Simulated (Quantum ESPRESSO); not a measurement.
# Phonon dispersion of Mo

Mo (space group Im3̄m, No. 229), with a = 3.112 Å. The plot shows phonons computed with LDA in Quantum ESPRESSO by linear response on a 4 × 4 × 4 mesh of wavevectors (a plane-wave cutoff of 1088 eV and 16 × 16 × 16 k-points), at the computed lattice constants. The density of states is smoothed a little.

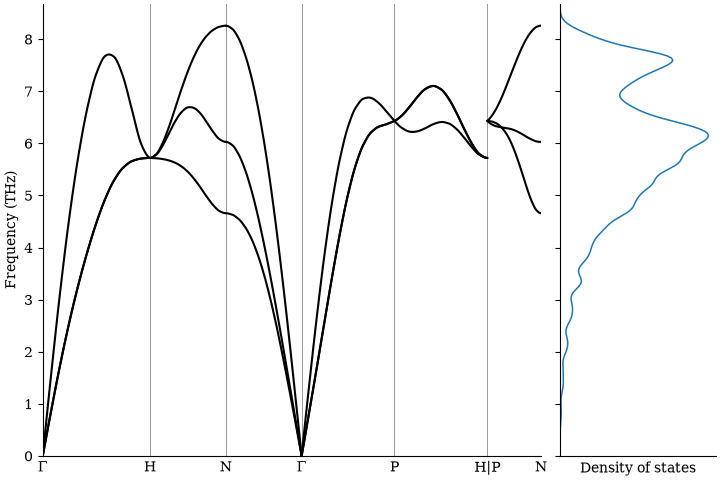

One atom in the primitive cell leaves just the three acoustic branches. On the lines shown the spectrum ends at 8.26 THz, at N. Half of the modes lie below 6.00 THz, and the density of states is highest near 6.15 THz. Along Γ–H, for example, the two lowest branches coincide: they are the transverse acoustic pair, which reaches 5.72 THz at H. The slopes of the acoustic branches next to Γ give speeds of sound towards H of 3.4 km/s for the two transverse waves and 6.2 km/s for the longitudinal one.

| point | frequencies (THz) |
| --- | --- |
| Γ | 0.00 (3×) |
| H | 5.72 (3×) |
| N | 4.66, 6.03, 8.26 |
| P | 6.43 (3×) |

Wall times in the study that this comes from, which may hold more runs than are used here (LDA, Mo, 1 atom, k-mesh 16×16×16, cutoff 80 Ry, q-mesh 4×4×4), on shared hosts:

| program | run | hardware | wall time |
| --- | --- | --- | --- |
| Quantum ESPRESSO's ph.x | phonons by linear response | 4 MPI ranks of Arm Neoverse V1 | 50 min |
| Quantum ESPRESSO's matdyn.x | phonon dispersion | 1 thread of Arm Neoverse V1 | 0.46 s |

Each time is that of one step. Some steps read the files of earlier runs, which need not all be listed here.

[This study's Quantum ESPRESSO runs used version 7.5.]
